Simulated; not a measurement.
# Preparing VInO4 (Cmcm) as a host crystal, part 3 of 3

Aim: the runs on the perfect crystal VInO4 (Cmcm) that a defect calculation needs first.

Plane-wave PAW DFT, PBEsol; single point of the host's primitive cell on a dense mesh (the session's first sound run).

So far: The starting structure; Primitive cell on a dense mesh; Self-consistent run; Defect free supercell relaxed from its symmetric sites.

### Step 5. Defect free supercell relaxed from displaced atoms

This step: plane-wave PAW DFT, PBEsol; relaxation of the defect-free supercell from random displacements, a test of the host's stability.

File pristine.rattled/input.yaml:

```yaml
crystal:
  lattice:
    - [0.0, 8.547272806, 6.6422474963]
    - [5.7362480544, 0.0, 6.6422474963]
    - [5.7362480544, 8.547272806, 0.0]
  atoms:
    - { symbol: V, position: [0.3045627883, 0.9454372117, 0.0545627883] }
    - { symbol: V, position: [0.3045627883, 0.9454372117, 0.5545627883] }
    - { symbol: V, position: [0.8045627883, 0.4454372117, 0.0545627883] }
    - { symbol: V, position: [0.8045627883, 0.4454372117, 0.5545627883] }
    - { symbol: V, position: [0.1954372117, 0.5545627883, 0.4454372117] }
    - { symbol: V, position: [0.1954372117, 0.5545627883, 0.9454372117] }
    - { symbol: V, position: [0.6954372117, 0.0545627883, 0.4454372117] }
    - { symbol: V, position: [0.6954372117, 0.0545627883, 0.9454372117] }
    - { symbol: In, position: [0.25, 0.25, 0.25] }
    - { symbol: In, position: [0.25, 0.25, 0.75] }
    - { symbol: In, position: [0.75, 0.75, 0.25] }
    - { symbol: In, position: [0.75, 0.75, 0.75] }
    - { symbol: In, position: [0.0, 0.0, 0.0] }
    - { symbol: In, position: [0.0, 0.0, 0.5] }
    - { symbol: In, position: [0.5, 0.5, 0.0] }
    - { symbol: In, position: [0.5, 0.5, 0.5] }
    - { symbol: O, position: [0.1492690431, 0.3965455254, 0.1034544746] }
    - { symbol: O, position: [0.1492690431, 0.3965455254, 0.6034544746] }
    - { symbol: O, position: [0.6492690431, 0.8965455254, 0.1034544746] }
    - { symbol: O, position: [0.6492690431, 0.8965455254, 0.6034544746] }
    - { symbol: O, position: [0.1465455254, 0.8992690431, 0.1007309569] }
    - { symbol: O, position: [0.1465455254, 0.8992690431, 0.6007309569] }
    - { symbol: O, position: [0.6465455254, 0.3992690431, 0.1007309569] }
    - { symbol: O, position: [0.6465455254, 0.3992690431, 0.6007309569] }
    - { symbol: O, position: [0.3507309569, 0.1034544746, 0.3965455254] }
    - { symbol: O, position: [0.3507309569, 0.1034544746, 0.8965455254] }
    - { symbol: O, position: [0.8507309569, 0.6034544746, 0.3965455254] }
    - { symbol: O, position: [0.8507309569, 0.6034544746, 0.8965455254] }
    - { symbol: O, position: [0.3534544746, 0.6007309569, 0.3992690431] }
    - { symbol: O, position: [0.3534544746, 0.6007309569, 0.8992690431] }
    - { symbol: O, position: [0.8534544746, 0.1007309569, 0.3992690431] }
    - { symbol: O, position: [0.8534544746, 0.1007309569, 0.8992690431] }
    - { symbol: O, position: [0.0092167554, 0.7407832446, 0.0161199692] }
    - { symbol: O, position: [0.0092167554, 0.7407832446, 0.5161199692] }
    - { symbol: O, position: [0.5092167554, 0.2407832446, 0.0161199692] }
    - { symbol: O, position: [0.5092167554, 0.2407832446, 0.5161199692] }
    - { symbol: O, position: [0.4907832446, 0.7592167554, 0.4838800308] }
    - { symbol: O, position: [0.4907832446, 0.7592167554, 0.9838800308] }
    - { symbol: O, position: [0.9907832446, 0.2592167554, 0.4838800308] }
    - { symbol: O, position: [0.9907832446, 0.2592167554, 0.9838800308] }
    - { symbol: O, position: [0.2338800308, 0.0161199692, 0.2407832446] }
    - { symbol: O, position: [0.2338800308, 0.0161199692, 0.7407832446] }
    - { symbol: O, position: [0.7338800308, 0.5161199692, 0.2407832446] }
    - { symbol: O, position: [0.7338800308, 0.5161199692, 0.7407832446] }
    - { symbol: O, position: [0.2661199692, 0.4838800308, 0.2592167554] }
    - { symbol: O, position: [0.2661199692, 0.4838800308, 0.7592167554] }
    - { symbol: O, position: [0.7661199692, 0.9838800308, 0.2592167554] }
    - { symbol: O, position: [0.7661199692, 0.9838800308, 0.7592167554] }
basis:
  ecutwfc: 420
  xc_grid: 2
hamiltonian:
  xc: pbesol
kpoints:
  mp_grid: { grid: [1, 1, 1] }
scf:
  occupations: { method: fermi_dirac, width: 0.01 }
  max_iter: 80
output:
  forces: true
relax:
  f_tol: 0.01
  max_steps: 120
  random_displacement: { amplitude: 0.08, seed: 57 }
checkpoint:
  write: "../pristine.rattled.run"
  compress: false
  write_wavefunctions: false
  write_every: 100000
```

Launch:

```bash
> dft run input.yaml --threads 4 --pin off --max-ram 7536MiB --backend cpu --events-out ev --progress --plain --runs-dir out
```

Numbers of over 12 decimals in the logs are rounded to 6 here.

The log of the run:

```text
[...]
Crystal: 48 atoms, lattice volume = 651.329 Å³
Basis set: ecut = 420 eV, 12709 PW (Γ), exchange–correlation on 150×120×144 points (8 copies of the dense FFT grid, shifted against one another)
Bands: 248, of which v1, the nominal top of the filled ones, is band 200 counted from 1 (199 counted from 0)
Symmetry: 1 space group operations
k-points: 1
[...]
SCF iter   1: F=—  HF=-85248.765455 eV  |F-HF|=—  |Δ(HF+E_count)|=         —  Δρ=1.60e-2  dr2=1.44e0  ethr=1.77e-3  ⟨swp⟩=6.0  Hψ=834  notcnv=0  defer=31
[...]
SCF iter  12: F=-85248.462844 eV  HF=-85248.462844 eV  |F-HF|=6.50e-9  |Δ(HF+E_count)|=   2.31e-8  Δρ=6.45e-6  dr2=3.34e-7  ethr=6.25e-10  ⟨swp⟩=2.0  Hψ=659  notcnv=0
SCF 1 converged in 12 iterations: F = -85248.462844 eV  dr2 = 3.34e-7
[...]
relax step   1: F+E_penalty+E_count = -85248.46284400 eV  Δ(F+E_penalty+E_count) = +0.000e0 eV  max|allowed force component| = 6.035e0 eV/Å  Δτ_max = 0.0000 Å  (12 SCF iters, dr2 threshold 2.50e-6 eV, accepted)
[...]
relax step   2: F+E_penalty+E_count = -85250.60280583 eV  Δ(F+E_penalty+E_count) = -2.140e0 eV  max|allowed force component| = 2.835e0 eV/Å  Δτ_max = 0.1032 Å  (9 SCF iters, dr2 threshold 1.00e-4 eV, accepted)
relax step   3: F+E_penalty+E_count = -85251.19682654 eV  Δ(F+E_penalty+E_count) = -5.940e-1 eV  max|allowed force component| = 1.019e-1 eV/Å  Δτ_max = 0.0841 Å  (8 SCF iters, dr2 threshold 1.00e-4 eV, accepted)
relax step   4: F+E_penalty+E_count = -85251.20137738 eV  Δ(F+E_penalty+E_count) = -4.551e-3 eV  max|allowed force component| = 4.889e-3 eV/Å  Δτ_max = 0.0194 Å  (9 SCF iters, dr2 threshold 6.49e-7 eV, accepted)
iter 1 solved again at ethr=1.92e-11 eV; its pass at ethr=3.10e-3 eV (dr2=7.67e-8 eV) is discarded
[...]
SCF iter   2: F=-85251.201377 eV  HF=-85251.201377 eV  |F-HF|=1.06e-8  |Δ(HF+E_count)|=   3.44e-5  Δρ=2.61e-6  dr2=6.05e-8  ethr=1.92e-11  ⟨swp⟩=3.0  Hψ=644  notcnv=0
SCF 5 converged in 2 iterations: F = -85251.201377 eV  dr2 = 6.05e-8
relax step   5: F+E_penalty+E_count = -85251.20137738 eV  Δ(F+E_penalty+E_count) = -2.619e-10 eV  max|allowed force component| = 4.864e-3 eV/Å  Δτ_max = 0.0000 Å  (2 SCF iters, accepted)
SCF converged after 2 iterations
Free energy (F): -85251.201377 eV
[...]
Internal energy: -85251.201377 eV  (E = F + TS)
E sigma→0 (E₀):  -85251.201377 eV
Fermi energy:    6.800386 eV
[...]
--- Forces (eV/Å), atoms counted from 1 ---
  atom   1  V     -0.00184551    -0.00281405    -0.00242042
  atom   2  V     -0.00002314     0.00037004     0.00253331
  atom   3  V      0.00019909     0.00210789     0.00105444
  atom   4  V      0.00140723    -0.00375807     0.00078990
  atom   5  V      0.00123915     0.00292821     0.00041307
  atom   6  V     -0.00089029     0.00133087    -0.00398067
  atom   7  V     -0.00172854    -0.00009609    -0.00111760
  atom   8  V      0.00274009     0.00486443    -0.00050384
  atom   9  In    -0.00142820    -0.00002922     0.00141689
  atom  10  In     0.00116736    -0.00096607     0.00037099
  atom  11  In    -0.00113411    -0.00262926     0.00189938
  atom  12  In     0.00093169    -0.00278331    -0.00004948
  atom  13  In     0.00004561     0.00001697     0.00031341
  atom  14  In     0.00126735     0.00057566     0.00060225
  atom  15  In    -0.00226395     0.00057629    -0.00009998
  atom  16  In     0.00179370    -0.00093348    -0.00121489
  atom  17  O     -0.00095320    -0.00055284     0.00125136
  atom  18  O      0.00057855     0.00000103    -0.00080204
  atom  19  O     -0.00063404    -0.00017354    -0.00045468
  atom  20  O      0.00006050    -0.00008102     0.00201346
  atom  21  O     -0.00173551     0.00215452     0.00177898
  atom  22  O     -0.00164189    -0.00031755     0.00072320
  atom  23  O      0.00000470     0.00032763    -0.00095303
  atom  24  O     -0.00026771     0.00333114     0.00391326
  atom  25  O      0.00116217     0.00088061    -0.00018795
  atom  26  O      0.00044554     0.00067160    -0.00154330
  atom  27  O     -0.00010946     0.00102182     0.00070240
  atom  28  O      0.00033608    -0.00027464     0.00107346
  atom  29  O     -0.00078173    -0.00125957     0.00250297
  atom  30  O      0.00045879     0.00032053    -0.00014592
  atom  31  O     -0.00003367     0.00125826    -0.00220163
  atom  32  O     -0.00072214    -0.00010004    -0.00338734
  atom  33  O      0.00069775     0.00073113     0.00293673
  atom  34  O     -0.00015768    -0.00040161    -0.00047547
  atom  35  O      0.00347551    -0.00121599    -0.00106405
  atom  36  O      0.00154700    -0.00046769    -0.00130787
  atom  37  O      0.00122518    -0.00010074     0.00016978
  atom  38  O     -0.00005423    -0.00014207    -0.00209234
  atom  39  O     -0.00263583    -0.00088317     0.00127444
  atom  40  O     -0.00093487     0.00045479    -0.00064979
  atom  41  O      0.00292276    -0.00003181     0.00035291
  atom  42  O     -0.00301908    -0.00036528     0.00064064
  atom  43  O      0.00022071    -0.00118534    -0.00112400
  atom  44  O      0.00054085    -0.00085483    -0.00063383
  atom  45  O     -0.00074477     0.00049935    -0.00069515
  atom  46  O      0.00075257     0.00155458    -0.00000563
  atom  47  O      0.00153699    -0.00131401    -0.00208976
  atom  48  O     -0.00289266    -0.00224738     0.00049357
  max |Σ_I F_I| component: 1.25e-4 eV/Å
--- Relaxed structure (5 steps of the walk, 5 accepted, 0 SCFs on fresh bases) ---
  F+E_penalty+E_count = -85251.20137738 eV   max|allowed force component| = 4.864e-3 eV/Å
  atoms:
    - { symbol: V, position: [0.305110, 0.946541, 0.054447] }
    - { symbol: V, position: [0.305037, 0.946410, 0.554542] }
    - { symbol: V, position: [0.805070, 0.446476, 0.054503] }
    - { symbol: V, position: [0.805025, 0.446350, 0.554617] }
    - { symbol: V, position: [0.195738, 0.555756, 0.445161] }
    - { symbol: V, position: [0.195741, 0.555839, 0.945119] }
    - { symbol: V, position: [0.695820, 0.055783, 0.445160] }
    - { symbol: V, position: [0.695795, 0.055871, 0.945116] }
    - { symbol: In, position: [0.250386, 0.251147, 0.249838] }
    - { symbol: In, position: [0.250432, 0.251118, 0.749803] }
    - { symbol: In, position: [0.750399, 0.751106, 0.249911] }
    - { symbol: In, position: [0.750470, 0.751086, 0.749851] }
    - { symbol: In, position: [0.000396, 0.001144, -0.000197] }
    - { symbol: In, position: [0.000447, 0.001084, 0.499817] }
    - { symbol: In, position: [0.500347, 0.501212, -0.000164] }
    - { symbol: In, position: [0.500488, 0.501053, 0.499814] }
    - { symbol: O, position: [0.149981, 0.397845, 0.103177] }
    - { symbol: O, position: [0.149994, 0.397705, 0.603139] }
    - { symbol: O, position: [0.650078, 0.897884, 0.103171] }
    - { symbol: O, position: [0.650065, 0.897757, 0.603175] }
    - { symbol: O, position: [0.147060, 0.900831, 0.100212] }
    - { symbol: O, position: [0.146988, 0.900644, 0.600380] }
    - { symbol: O, position: [0.647017, 0.400797, 0.100255] }
    - { symbol: O, position: [0.646982, 0.400579, 0.600411] }
    - { symbol: O, position: [0.350805, 0.104387, 0.396479] }
    - { symbol: O, position: [0.350899, 0.104562, 0.896427] }
    - { symbol: O, position: [0.850755, 0.604362, 0.396593] }
    - { symbol: O, position: [0.850878, 0.604487, 0.896486] }
    - { symbol: O, position: [0.353739, 0.601452, 0.399487] }
    - { symbol: O, position: [0.353742, 0.601646, 0.899347] }
    - { symbol: O, position: [0.853813, 0.101637, 0.399354] }
    - { symbol: O, position: [0.853790, 0.101744, 0.899306] }
    - { symbol: O, position: [0.009547, 0.741941, 0.016049] }
    - { symbol: O, position: [0.009610, 0.741934, 0.516046] }
    - { symbol: O, position: [0.509613, 0.241981, 0.016010] }
    - { symbol: O, position: [0.509651, 0.241905, 0.515998] }
    - { symbol: O, position: [0.491210, 0.760263, 0.483637] }
    - { symbol: O, position: [0.491253, 0.760376, 0.983570] }
    - { symbol: O, position: [0.991215, 0.260248, 0.483711] }
    - { symbol: O, position: [0.991221, 0.260340, 0.983597] }
    - { symbol: O, position: [0.234247, 0.017326, 0.240632] }
    - { symbol: O, position: [0.234176, 0.017356, 0.740662] }
    - { symbol: O, position: [0.734240, 0.517324, 0.240655] }
    - { symbol: O, position: [0.734203, 0.517307, 0.740699] }
    - { symbol: O, position: [0.266599, 0.484950, 0.258980] }
    - { symbol: O, position: [0.266621, 0.484921, 0.758977] }
    - { symbol: O, position: [0.766748, 0.984846, 0.259011] }
    - { symbol: O, position: [0.766665, 0.984896, 0.759029] }
```

It took 16 s on 4 threads of Intel Xeon Platinum 8488C (Sapphire Rapids), shared host; peak memory 0.95 GiB.

Step by step:

| step | energy less that of the first step (eV) | largest force component (eV/Å) |
| --- | --- | --- |
| 1 | 0.0000 | 6.0348 |
| 2 | -2.1400 | 2.8348 |
| 3 | -2.7340 | 0.1019 |
| 4 | -2.7385 | 0.0049 |
| 5 | -2.7385 | 0.0049 |

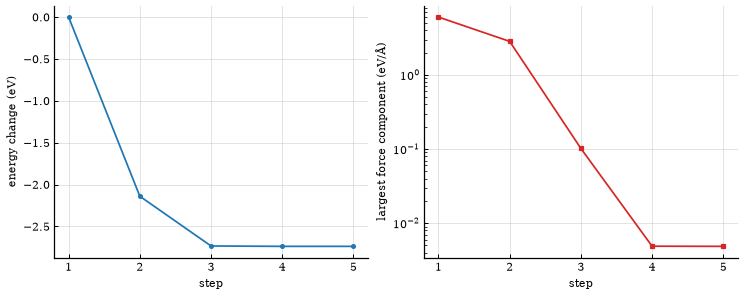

Energy and largest force along the relaxation.

The relaxation ends 57 meV an atom lower than the displaced start, with a largest force component of 0.0049 eV/Å.

### Step 6. Results

```
supercell relaxed in its symmetry less the displaced and relaxed one : 0.000 eV
energy an atom at the zone centre alone less that on the dense mesh  : -0.001 eV
```

In words: Step 5: The energy fell by 2.739 eV from the randomly displaced start; the atoms end within 0.005 Å of the sites as typed, once the mean shift is taken out. The displaced cell ends within 0.01 eV of the symmetric one relaxed in its symmetry, so no lower structure shows in this supercell. All at zero temperature.

[Logs are printed without paths, hosts, clocks, repeated set-up lines and the standing remarks that a program may print on its own settings, such as how far it seeks lower states.]

[Hosts, paths, dates, database ids (printed as entryN), source tags and the programs' standing remarks are cut or masked in the printed files.]

[Runs of the host that timed out are not shown.]

[For some hosts the program warned that the k-mesh of the response run may be too coarse for force constants and the static dielectric constant; such warnings are not always shown.]
